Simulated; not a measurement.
# A hole started on a pair of Br atoms pulled together in LaBr3 (P6_3/m), part 2 of 2

Aim: find out whether an added hole stays on a pair of Br atoms pulled together in LaBr3 (P6_3/m) by distorting the lattice there, how its energy compares with the band edge, and how the answer depends on the level of theory. The model is a cell of 48 host atoms.

Plane-wave PAW DFT, PBE0 form with 0.215 exact exchange; relaxation of all atoms of a supercell at fixed charge in a uniform background; PAW set soft_1.

So far: Set-up; Relaxation with the hole, PBE0 (α = 0.215).

In doubt: the hybrid run may have settled on a false gap or state (step 2), so the values of those runs are not to be relied on; a hybrid run on one k-point (steps 2, 4), which bears on gaps, levels and energies.

### 2. Relaxation with the hole, PBE0 (α = 0.215) (continued)

The steps of the relaxation:

```tsv
step	energy less that of the first step (eV)	largest force component (eV/Å)
1	0.0000	1.4878
2	-0.5982	0.3940
3	-0.5144	0.4125
4	-0.6969	0.0926
5	-0.7023	0.0493
6	-0.7399	0.0572
7	-0.5921	0.5977
8	-0.7457	0.0718
9	-0.7517	0.0452
10	-0.7526	0.0166
```

Relaxation steps 3, 7 were tried and not accepted.

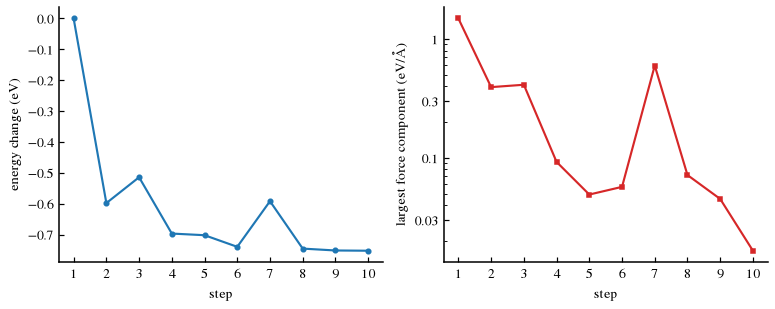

Energy and largest force along the relaxation.

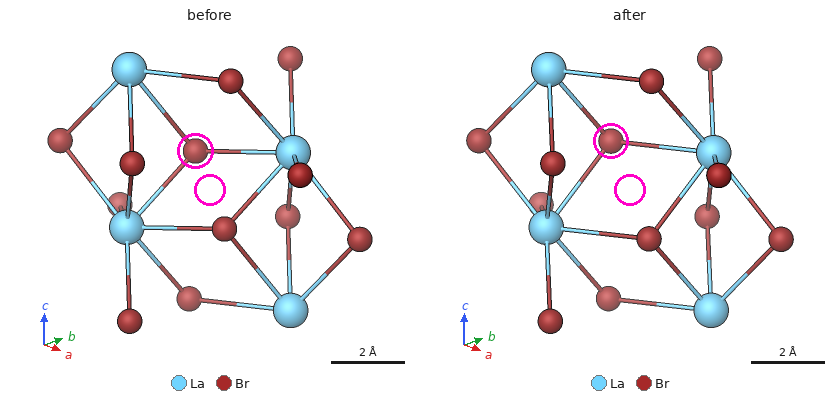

Before and after: the atoms that start within 5 Å of the centre. Br20, which moves most, is ringed if it is among them. A ring with no atom in it marks the empty centre.

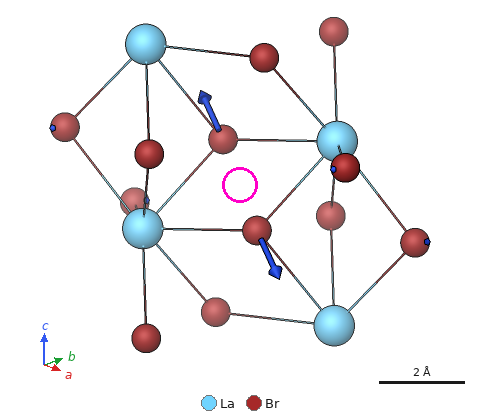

Displacements in the relaxation from the typed sites near the centre, exaggerated; the longest in the cell stands for 0.37 Å. A ring marks the centre wherever it is empty.

The atoms that moved most (Å, from the sites as typed, ahead of the random displacement):

```tsv
atom	dx	dy	dz	length
Br20	-0.259	-0.143	0.225	0.372
Br23	0.259	0.143	-0.225	0.371
Br42	0.022	-0.037	0.003	0.043
Br34	-0.022	0.037	-0.003	0.043
Br16	0.023	-0.034	0.001	0.041
Br12	-0.023	0.034	-0.001	0.041
Br18	0.023	-0.033	-0.001	0.040
Br10	-0.023	0.033	0.001	0.040
```

The moves above count from the input, in which the atoms at the trial site were already displaced.

The atoms nearest to the centre after the run:

```tsv
atom	distance (Å)
Br20	1.783
Br23	1.785
La5	2.555
La3	2.558
Br8	3.131
Br14	3.132
Br44	3.615
Br47	3.616
```

The sizes of the moments in the atoms' spheres add to about 1.0 μB, shared by more than 30 atoms in effect: the carrier has spread out.

### 3. The states that it is compared with

Its energy has a meaning only beside the cell without the carrier and the carrier left in the undistorted cell, under the same functional.

Times on 8 threads of Arm Neoverse V1, shared host:

```tsv
charge	start	kind	largest moment on one atom (μB)	time
0	ideal sites	relaxation	-	4.3 min
+1	the relaxed neutral cell	single point, state in doubt	0.03	6.1 min
```

### 4. States in the gap, PBE0 (α = 0.215)

A single point on the relaxed atoms asks for the levels and how far each is spread.

The input, qp1_M1_trap.hyb/input.yaml:

```yaml
crystal:
  checkpoint: "../qp1_M1_trap.hrelax.run"
  host: checkpoint
total_charge: 1
basis:
  ecutwfc: 420
  xc_grid: 2
hamiltonian:
  xc: { preset: pbe0, exx: 0.215 }
  pseudopotentials: { kind: paw, paw: { folder: soft_1 } }
kpoints:
  mp_grid: { grid: [1, 1, 1] }
magnetization:
  spin_polarized: true
  initial_magnetization: 1
  spin_locking: { lock_magnetization: hard }
scf:
  occupations: { method: fixed }
  max_iter: 60
output:
  forces: true
  charged_corrections:
    epsilon: [4.5, 4.5, 4.95]
    static_epsilon: [8.78, 8.78, 11.43]
    defect_position: [0.5, 0.5, 0.25]
  eigenvalues: true
  eigenstates: { localisation: true }
  populations: true
  efg: {}
  write_density: true
  write_potential: true
  volumetric_format: npy
checkpoint:
  read: "../qp1_M1_trap.hrelax.run"
  write: "../qp1_M1_trap.hyb.run"
  compress: false
  write_wavefunctions: true
  write_every: 100000
```

The run is started by

```sh
$ dft run input.yaml --threads 8 --pin off --max-ram 17899MiB --backend cpu --events-out ev --progress --plain --runs-dir out
```

Numbers of over 12 decimals in the logs are rounded to 6 here.

The program printed:

```text
[...]
crystal.checkpoint: the structure is that of <dir>, a `relax` run, at its step 10: its result, under {"exchange":"pbe","correlation":"pbe","exx":{"coeff":0.215,"omega":null}} at a charge of 1 e; 48 atoms read, 2 with a starting moment; [...]
La: projections on atomic orbitals take those of the free atom [Kr 4d10] 4f0 5s2 5p6 5d1 6s2, of charge +0.00 (hamiltonian.pseudopotentials.projection_atoms); the dataset's partial waves leave at most 1.9e-5 of an orbital's norm unspanned inside its sphere
La: output.efg is read without spin–orbit coupling, which moves field gradients at and beside such atoms by some per cent and up to a factor of two; PAW files take it under magnetization.noncollinear and magnetization.spin_orbit
[...]
Crystal: 48 atoms, lattice volume = 1452.338 Å³
Basis set: ecut = 420 eV, 28373 PW (Γ), exchange–correlation on 192×192×120 points (8 copies of the dense FFT grid, shifted against one another)
Bands: 240, of which v1, the nominal top of the filled ones, is band 192 counted from 1 (191 counted from 0)
Symmetry: 1 space group operations
[...]
k-points: 1
[...]
Stability of the state it starts from, as read at its close in the collinear treatment: not read, because the functional holds exact exchange (a hybrid, or Hartree-Fock), whose exchange loop this test does not read (fock_operator); its run was given moments
[...]
Frozen-core exchange: fock
[...]
atom  23  Br V_zz =    +6.021569   η = 0.8679   by run symmetry: allowed
[...]
atom  27  La V_zz =    -5.708181   η = 0.3706   by run symmetry: allowed
[...]
atom  29  La V_zz =    -5.705204   η = 0.3708   by run symmetry: allowed
[...]
atom  44  Br V_zz =    +6.041217   η = 0.8831   by run symmetry: allowed
[...]
atom  47  Br V_zz =    +6.035240   η = 0.8828   by run symmetry: allowed
[...]
F Makov-Payne    = n/a  (the rows are of the electrons' constant alone; dft place-levels tells what screens the charge)
[...]
--- Band table (eV) ---
[...]
--- Löwdin populations: 48 sites ---
  site symbol       q [e]    m [muB]
     0     La     10.2812    -0.0068
     1     La     10.2789    -0.0060
     2     La     10.2803    -0.0072
  [... 1 atom left out ...]
     4     La     10.2801    -0.0072
  [... 2 atoms left out ...]
     7     Br      7.1850     0.0218
  [... 5 atoms left out ...]
    13     Br      7.1849     0.0219
  [... 5 atoms left out ...]
    19     Br      7.1769     0.0455
  [... 2 atoms left out ...]
    22     Br      7.1769     0.0454
  [... 3 atoms left out ...]
    26     La     10.2807    -0.0072
  [... 1 atom left out ...]
    28     La     10.2808    -0.0071
  [... 14 atoms left out ...]
    43     Br      7.1779     0.0444
  [... 2 atoms left out ...]
    46     Br      7.1779     0.0445
  [... 1 atom left out ...]
  spilling = 0.002738 (of n_electrons = 383.000000)
[key lines of the parts left out:]
Magnetization: 1.0000 μB (192.0000 up, 191.0000 down)
Free energy (F): -175394.542867 eV
Fermi energy:    3.913204 (↑ 3.897549, ↓ 3.913204) eV
```

It took 4 min on 8 threads of Arm Neoverse V1, shared host; peak memory 3.8 GiB; 29 min of CPU time.

Reading the cycles: dr2 is the Hartree energy of the density residual (eV), the measure of convergence; HF is the Harris–Foulkes estimate of the energy, which meets the free energy F at convergence.

From eigenstates.tsv, first k-point; energies on the run's zero. The participation number counts the atoms that a state is spread over, of 48; bands count from 0.

```tsv
spin	band	energy (eV)	occupation	participation	largest share on	share
down	185	3.721	1.00	24.6	Br16	0.06
down	186	3.736	1.00	26.0	Br17	0.08
down	187	3.786	1.00	23.4	Br48	0.07
down	188	3.806	1.00	26.0	Br20	0.07
down	189	3.817	1.00	39.1	Br31	0.03
down	190	3.913	1.00	37.0	Br7	0.04
down	191	4.601	0.00	36.2	Br20	0.04
down	192	9.008	0.00	33.6	La3	0.05
down	193	9.421	0.00	24.0	La3	0.07
down	194	9.430	0.00	24.4	La6	0.07
down	195	9.460	0.00	22.9	La3	0.07
up	186	3.668	1.00	24.2	Br36	0.06
up	187	3.681	1.00	23.5	Br9	0.06
up	188	3.682	1.00	23.2	Br7	0.09
up	189	3.805	1.00	39.1	Br31	0.03
up	190	3.880	1.00	37.1	Br21	0.03
up	191	3.897	1.00	36.8	Br7	0.04
up	192	9.005	0.00	33.5	La3	0.05
up	193	9.418	0.00	23.8	La3	0.07
up	194	9.428	0.00	24.3	La26	0.07
up	195	9.457	0.00	23.6	La3	0.07
up	196	9.467	0.00	23.3	La4	0.07
```

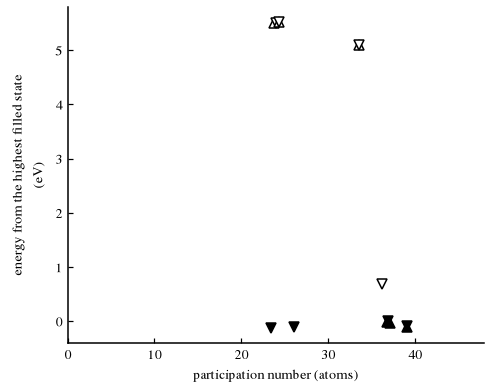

States next to the filling edge at the first k-point: energy against spread. Filled marks are occupied, open marks empty; triangles up and down are the spins.

Under PBE0 form with 0.215 exact exchange at the zone centre alone, the highest filled state is spin down, spread over 37 of 48 atoms, and the lowest empty one, 0.69 eV above it, is spin down, spread over 36 of 48 atoms.

Löwdin populations of the atoms near the centre, and their excess over far atoms of the same element, which can also hold differences between inequivalent host sites (the log counts sites from 0):

```tsv
atom	distance from the centre (Å)	electrons	excess
Br20	1.78	7.177	-0.006
Br23	1.78	7.177	-0.006
La5	2.56	10.280	0.000
La3	2.56	10.280	0.000
Br8	3.13	7.185	0.002
Br14	3.13	7.185	0.002
Br44	3.61	7.178	-0.005
Br47	3.62	7.178	-0.005
```

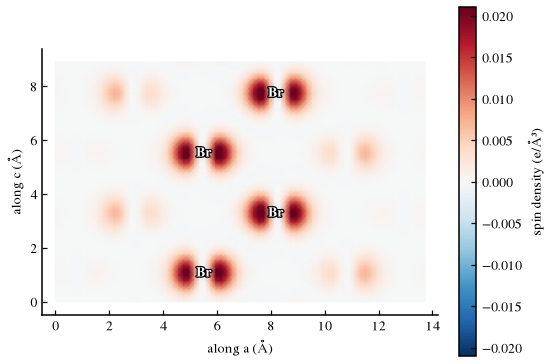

Spin density in the ac plane at fractional y = 0.500, through the centre, with atoms of Br within 0.45 Å of it.

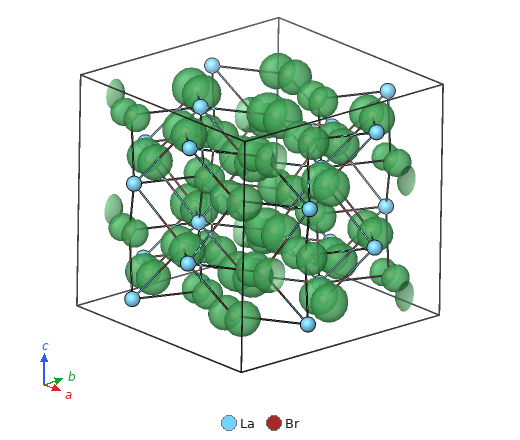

Surface of spin density = 0.0049 e/Å³, which holds about 50 % of the integral of its size.

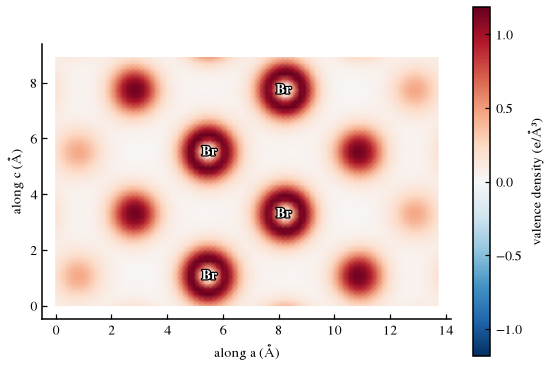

Valence density in the ac plane at fractional y = 0.500, through the centre, with atoms of Br within 0.45 Å of it. It is the smooth field of the valence electrons, not physical close to the nuclei.

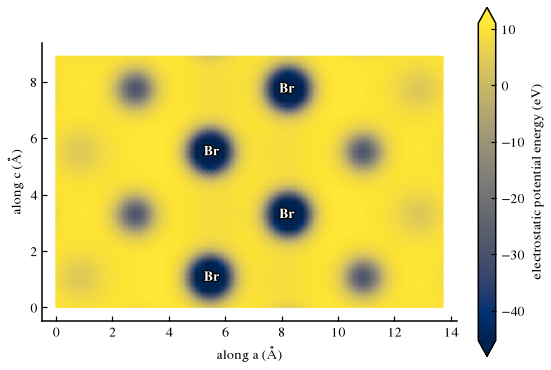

Electrostatic potential energy in the ac plane at fractional y = 0.500, through the centre, with atoms of Br within 0.45 Å of it. With pseudopotentials it is smooth inside the atoms' cores, unlike the true potential.

Uncorrected and at zero smearing, the relaxed cell lies 0.17 eV below the carrier in the undistorted cell.

No level is given here: the program refused to align this charged cell with the host.

### 5. Relaxing again with PBEsol

The relaxed structure is now handed to a plain semilocal functional and relaxed again, to see what is left without exact exchange or U. The start is the structure of PBE0 (α = 0.215), where the carrier had already spread, so this step is a weak test of trapping.

The input, qp1_M1_trap.semirelax/input.yaml:

```yaml
crystal:
  checkpoint: "../qp1_M1_trap.hrelax.run"
  host: checkpoint
total_charge: 1
basis:
  ecutwfc: 420
  xc_grid: 2
hamiltonian:
  xc: pbesol
  pseudopotentials: { kind: paw, paw: { folder: soft_1 }, xc_functional: pbe }
kpoints:
  mp_grid: { grid: [1, 1, 1] }
magnetization:
  spin_polarized: true
  initial_magnetization: 1
  spin_locking: { lock_magnetization: hard }
scf:
  occupations: { method: fermi_dirac, width: 0.01 }
  max_iter: 60
output:
  forces: true
  charged_corrections:
    epsilon: [4.5, 4.5, 4.95]
    static_epsilon: [8.78, 8.78, 11.43]
    defect_position: [0.5, 0.5, 0.25]
relax:
  f_tol: 0.02
  max_steps: 60
  escape_saddle: false
checkpoint:
  read: "../qp1_M1_trap.hrelax.run"
  write: "../qp1_M1_trap.semirelax.run"
  compress: false
  write_wavefunctions: true
  write_every: 100000
```

Elapsed: 36 s, on 8 threads; peak memory 2.4 GiB.

The relaxation took 3 steps and gained 0.04 eV, a gain that holds the host's own adjustment to the other functional too.

From the single point at the end of this step. The sizes of the moments in the atoms' spheres add to about 0.9 μB, shared by more than 30 atoms in effect: the carrier has spread out.

No level is given here: the program refused to align this charged cell with the host.

### 6. Atoms held, PBE0 (α = 0.2)

With the atoms held, the share of exact exchange is changed, to see how the carrier and its level follow it. The carrier had already spread in this structure, so this step can't test trapping.

The input, qp1_M1_trap.hyb2/input.yaml:

```yaml
crystal:
  checkpoint: "../qp1_M1_trap.hrelax.run"
  host: checkpoint
total_charge: 1
basis:
  ecutwfc: 420
  xc_grid: 2
hamiltonian:
  xc: { preset: pbe0, exx: 0.2 }
  pseudopotentials: { kind: paw, paw: { folder: soft_1 } }
kpoints:
  mp_grid: { grid: [1, 1, 1] }
magnetization:
  spin_polarized: true
  initial_magnetization: 1
  spin_locking: { lock_magnetization: hard }
scf:
  occupations: { method: fixed }
  max_iter: 60
output:
  forces: true
  charged_corrections:
    epsilon: [4.5, 4.5, 4.95]
    static_epsilon: [8.78, 8.78, 11.43]
    defect_position: [0.5, 0.5, 0.25]
  eigenvalues: true
  eigenstates: { localisation: true }
  populations: true
  efg: {}
  write_density: true
  write_potential: true
  volumetric_format: npy
checkpoint:
  read: "../qp1_M1_trap.hrelax.run"
  write: "../qp1_M1_trap.hyb2.run"
  compress: false
  write_wavefunctions: true
  write_every: 100000
```

Wall time 4.2 min (8 threads); peak memory 3.7 GiB; 31 min of CPU time.

The sizes of the moments in the atoms' spheres add to about 1.0 μB, shared by more than 30 atoms in effect: the carrier has spread out.

No level is given here: the program refused to align this charged cell with the host.

### 7. All levels of theory side by side

```tsv
level of theory	atoms	atoms that share the moment	localised	time for the trial state
PBE0 (α = 0.215) †	relaxed	more than 30	no	34 min
PBEsol	relaxed	more than 30	no	53 s
PBE0 (α = 0.2) †	held	more than 30	no	4.2 min
```

† Here the hybrid relaxation or its single point carries a warning about the state that it reached (a narrow gap in its semilocal warm-up or between frontier levels), so a lower state with the carrier may exist.

### 8. Outcome

```yaml
carrier_localised_pbesol: no
state_found_lowest_state_in_doubt_pbe0: spread out
```

With PBE0 (α = 0.215) the hole did not stay localised from this start: it is shared by more than 30 of the 48 atoms in effect. The hybrid relaxation or its single point carries a warning about the state that it reached (a narrow gap in its semilocal warm-up or between frontier levels), so a lower state with the carrier may exist; the numbers describe the state found. It spreads at every relaxed level of theory in the table. Semilocal functionals favour spread carriers, so their answer alone decides nothing. A relaxation step took 3 min with PBE0 (α = 0.215) and 12 s with PBEsol. The point with the carrier in the undistorted cell ran without the search for lower states. One trial site was relaxed, so another site or form can lie lower. What this leaves open: sampling at the zone centre alone can move energies of charged and open-shell states by tenths of an eV or more in cells of this size; the images are only 8.9 Å apart; spin–orbit coupling, which can matter with heavy atoms, is left out.

[Logs are printed without paths, hosts, clocks, repeated set-up lines and the standing remarks that a program may print on its own settings, such as how far it seeks lower states.]

[Hosts, paths, dates, database ids (printed as entryN), source tags and the programs' standing remarks are cut or masked in the printed files.]

[For some hosts the program warned that the k-mesh of the response run may be too coarse for force constants and the static dielectric constant; such warnings are not shown here.]
